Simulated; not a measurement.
# One shape, several levels: CH2O (SMILES [CH2][O])

Aim: a comparison of 3 runs (U-revPBE/STO-3G, U-wB97M-V/STO-3G, UCCSD/STO-3G) of CH2O. 

The calculation is run with an electronic-structure code.

46 further runs of the same task are left out: 46 set aside as unsound or not needed.

**Experimental background.**

Formaldehyde is a planar molecule in its electronic ground state, X̃ ¹A₁. The ground-state rotational constants from earlier work, based on microwave frequencies and combination differences, are A″ = 281970.572 ± 0.024 MHz, B″ = 38836.0455 ± 0.0013 MHz and C″ = 34002.2034 ± 0.0012 MHz, as quoted in [1]. A fit to the Doppler-limited ultraviolet 2₀¹4₀³ band of the vapour at 293 K and 50 Pa gives 281970.85 ± 0.27, 38836.53 ± 0.27 and 34002.67 ± 0.16 MHz [1]. The two sets differ by less than 0.5 MHz, though for C″ this is about three times the fit uncertainty; the earlier set is the more precise. All these constants include zero-point motion. Those of the equilibrium structure are higher, by roughly 1 % for A and less for B and C.

The near-ultraviolet absorption leads to the Ã ¹A₂ state, which is pyramidal at equilibrium. Laser absorption at 293 K places the origin of the 2₀¹4₀³ band at 30340.08 cm⁻¹ and that of the 2₀²4₀¹ band at 919120592 ± 48 MHz, where the uncertainty is that of the fit only and the absolute accuracy is about 600 MHz [1]. Both upper levels carry quanta of C=O stretching and out-of-plane bending, so neither origin is a vertical or a 0–0 excitation energy. The upper-state constants A′, B′ and C′ are 246402.8 ± 4.0, 33158.0 ± 1.9 and 30268.8 ± 2.3 MHz for the level 2¹4³, and 259111.6 ± 4.3, 32952.3 ± 3.3 and 29764.4 ± 3.9 MHz for 2²4¹ [1]. Data at the high-wavenumber end were excluded from the 2₀¹4₀³ fit because line positions there were strongly perturbed [1].

Dual-comb spectroscopy of the vapour, at a resolution of 50 GHz, identified individual rovibronic transitions at 873.8, 874.6 and 875.4 THz (each ± 0.1 THz) in the 4₀³ band, and at 884.5 ± 0.2, 885.3 ± 0.2 and 886.2 ± 0.1 THz in the 2₀¹4₀¹ band [2]. These are not band maxima.

Photoionization of the gas, made by pyrolysis of paraformaldehyde, gives an appearance energy of 10.88 ± 0.04 eV for H₂CO⁺, from a linear extrapolation at threshold [3]. The source finds it in excellent agreement with the literature ionization energy [3].

The vibrational frequencies come from molecules in cold solids. In an argon matrix at 11 K, formaldehyde from irradiated methanol ice has its C=O stretch at 1742.1 cm⁻¹ and its CH₂ scissoring mode at 1499.1 cm⁻¹ [5]. Formaldehyde ice at 15 K absorbs near 1727 cm⁻¹ and at 1499 and 1253 cm⁻¹ [4]; the last band is probably the CH₂ rock. Formaldehyde formed from OCS and hydrogen atoms on amorphous water ice at 10 K has bands at 1720 and 1500 cm⁻¹ [6]. The C=O stretch is thus 15 to 22 cm⁻¹ lower in the ices than in argon, presumably through stronger intermolecular interactions, while the scissoring mode hardly moves. For the C=O stretch, the argon value is the closest of these to the free molecule. Harmonic frequencies for both modes lie higher than the observed fundamentals, by roughly 30 cm⁻¹, because of anharmonicity.

Sources

[1] "Spectroscopy of formaldehyde in the 30140-30790cm^-1 range" (2008, arXiv:0804.0207)
[2] "Broadband near-ultraviolet dual comb spectroscopy" (2023, arXiv:2312.07038)
[3] "Experimental Characterization of the Isomer-Selective Generation of the Astrochemically Relevant Hydroxymethylene Radical Cation (HCOH•+/DCOH•+)" (2024, doi:10.1021/acs.jpclett.4c02374)
[4] "H-atom addition and abstraction reactions in mixed CO, H2CO and CH3OH ices: an extended view on complex organic molecule formation" (2016, arXiv:1606.01049)
[5] "VIZSLA -- Versatile Ice Zigzag Sublimation Setup for Laboratory Astrochemistry" (2021, arXiv:2107.00445)
[6] "Successive H-atom addition to solid OCS on compact amorphous solid water" (2021, arXiv:2109.02296)

This is context; the session makes no direct comparison.

### 1 Starting point

CH2O: 4 atoms, total charge 0, spin state triplet. As SMILES, `[CH2][O]`. The H3–C1 distance was set to 1.379 Å, away from the relaxed value.

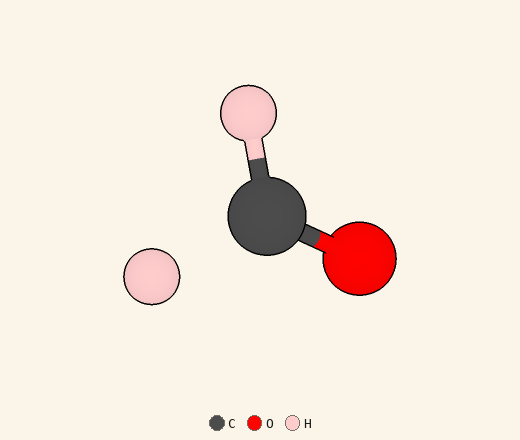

Viewed from a chosen angle; carbon dark grey, oxygen red, hydrogen pink.

### 2 A single-point energy at U-revPBE/STO-3G (run 1)

The input, molecule.yaml:

```yaml
crystal:
  periodic: [false, false, false]
  atoms:
    - {symbol: C, position_ang: [0.304971, -0.145532, -0.203044]}
    - {symbol: O, position_ang: [1.222551, 0.560948, 0.328646]}
    - {symbol: H, position_ang: [-0.951980, 0.417180, -0.270270]}
    - {symbol: H, position_ang: [0.178691, -1.170252, 0.185006]}
basis:
  gaussian:
    orbitals: STO-3G
magnetization:
  spin_polarized: true
  initial_magnetization: 2
hamiltonian:
  xc: {name: revPBE}
accuracy: high
```

Started as:

```
$ dft run molecule.yaml --threads 1 --pin off --max-ram 2610MiB --events-out events.jsonl --progress --plain --runs-dir runs
```

What it wrote:

```text
Warning: RAYON_NUM_THREADS=1 ignored (pool sized by the plan → 1); use --threads N
Functional definition: revPBE
  name "revPBE"
  parameter kappa = 1.245
  parameter beta = 0.06672455060314922
  exchange = pbe_x(kappa = kappa, mu = beta*pi^2/3)
  correlation = pbe_c(beta = beta)
188 factors; integrals over basis functions are off by at most 2.7e-8 eV
mean field evaluation 1: about -3069.7680 eV, gradient 5.4e0 eV
mean field evaluation 2: about -3069.4344 eV, gradient 9.5e0 eV
mean field evaluation 4: about -3070.0111 eV, gradient 2.0e-1 eV
mean field evaluation 8: about -3069.9569 eV, gradient 1.3e-2 eV
mean field evaluation 16: about -3069.9569 eV, gradient 5.6e-7 eV
mean field -3069.95685754 eV, -112.8188336232 hartree, gradient 3.4e-8 eV, S^2 2.002162; 0 other end points of the search recorded, 0 dependent functions left out
reference -3069.95685927 eV, -112.8188336869 hartree; 9, 7 occupied and 3, 5 virtual orbitals, 188 factors
Total energy: -3069.95685927 eV, -112.8188336869 hartree
```

Wall time 0.97 s (1 thread of Arm Neoverse V1, shared host); peak memory 0.1 GiB.

### 3 The energy at U-wB97M-V/STO-3G (run 2)

The input, run.yaml:

```yaml
crystal:
  periodic: [false, false, false]
  atoms:
    - {symbol: C, position_ang: [0.304971, -0.145532, -0.203044]}
    - {symbol: O, position_ang: [1.222551, 0.560948, 0.328646]}
    - {symbol: H, position_ang: [-0.951980, 0.417180, -0.270270]}
    - {symbol: H, position_ang: [0.178691, -1.170252, 0.185006]}
basis:
  gaussian:
    orbitals: STO-3G
magnetization:
  spin_polarized: true
  initial_magnetization: 2
hamiltonian:
  xc: {name: wB97M-V}
accuracy: high
```

Started as:

```
$ dft run run.yaml --threads 1 --pin off --max-ram 2610MiB --events-out events.jsonl --progress --plain --runs-dir runs
```

What it wrote, cut to the lines that bear on the results:

```text
Warning: RAYON_NUM_THREADS=1 ignored (pool sized by the plan → 1); use --threads N
Functional definition: wB97M-V
  name "wB97M-V"
[...]
  gx(w, u) = 1 - cx + cx01*u + cx10*w
  gss(w, u) = css00 + css04*u^4 + css10*w + css20*w^2 + css43*w^4*u^3
  gos(w, u) = cos00 + cos10*w + (cos20 + cos21*u)*w^2 + (cos60 + cos61*u)*w^6
[...]
      + integral(e_c_pw_mod_opposite_spin*gos(b97_w_opposite, b97_u_opposite)) + vv10(b, c)
188 factors; integrals over basis functions are off by at most 2.7e-8 eV
105 factors; integrals over basis functions are off by at most 5.3e-10 eV
[...]
mean field -3069.97128445 eV, -112.8193638023 hartree, gradient 5.1e-8 eV, S^2 2.003305; 0 other end points of the search recorded, 0 dependent functions left out
reference -3069.97128617 eV, -112.8193638654 hartree; 9, 7 occupied and 3, 5 virtual orbitals, 188 factors
Total energy: -3069.97128617 eV, -112.8193638654 hartree
```

Run time: 13 s. Hardware: 1 thread of Arm Neoverse V1, shared host; peak memory 0.34 GiB.

### 4 A single-point energy at UCCSD/STO-3G (run 3)

The input, molecule.yaml:

```yaml
crystal:
  periodic: [false, false, false]
  atoms:
    - symbol: C
      position_ang: [0.304971, -0.145532, -0.203044]
    - symbol: O
      position_ang: [1.222551, 0.560948, 0.328646]
    - symbol: H
      position_ang: [-0.951980, 0.417180, -0.270270]
    - symbol: H
      position_ang: [0.178691, -1.170252, 0.185006]
basis:
  gaussian: {orbitals: STO-3G}
magnetization: {spin_polarized: true, initial_magnetization: 2}
correlation: {method: ccsd, frozen_orbitals: {C: 1, H: 0, O: 1}}
accuracy: high
scf: {omitted_lower_state_checks: [cluster_reference, increment]}
```

Started as:

```
$ dft run molecule.yaml --threads 1 --pin off --max-ram 2610MiB --events-out events.jsonl --progress --plain --runs-dir runs
```

What it wrote:

```text
Warning: RAYON_NUM_THREADS=1 ignored (pool sized by the plan → 1); use --threads N
[... 12 lines left out ...]
2 core orbitals not correlated: weight in the atoms' cores, before any rotation towards them, 1.000 or more for the frozen orbitals, at most 0.000 for the correlated occupied ones
[... 31 lines left out ...]
Total energy: -3057.57969219 eV, -112.3639811860 hartree
Checks for a lower state left out: cluster_reference, increment
```

Run time: 0.18 s. Hardware: 1 thread of Arm Neoverse V1, shared host.

### 5 Overview of the runs

```csv
run,level,frozen core orbitals,energy (Eh),⟨S²⟩,wall time
1,U-revPBE/STO-3G,–,-112.818834,2.002,0.97 s
2,U-wB97M-V/STO-3G,–,-112.819364,2.003,13 s
3,UCCSD/STO-3G,2,-112.363981,2.009,0.18 s
```

### 6 Outcome

| quantity | value |
| --- | --- |
| run 3: total energy | -112.36398 Eh |
| run 3: correlation energy (2 core orbitals frozen) | -97.6 mEh |
| run 3: ⟨S²⟩ of the reference determinant | 2.009 |
| run 3: T1 diagnostic | 0.025 |

Totals of different functionals can't be ranked against each other. In runs 1, 2, 3 the basis is minimal, so the values are rough. All runs together took 14 s, the longest 13 s.
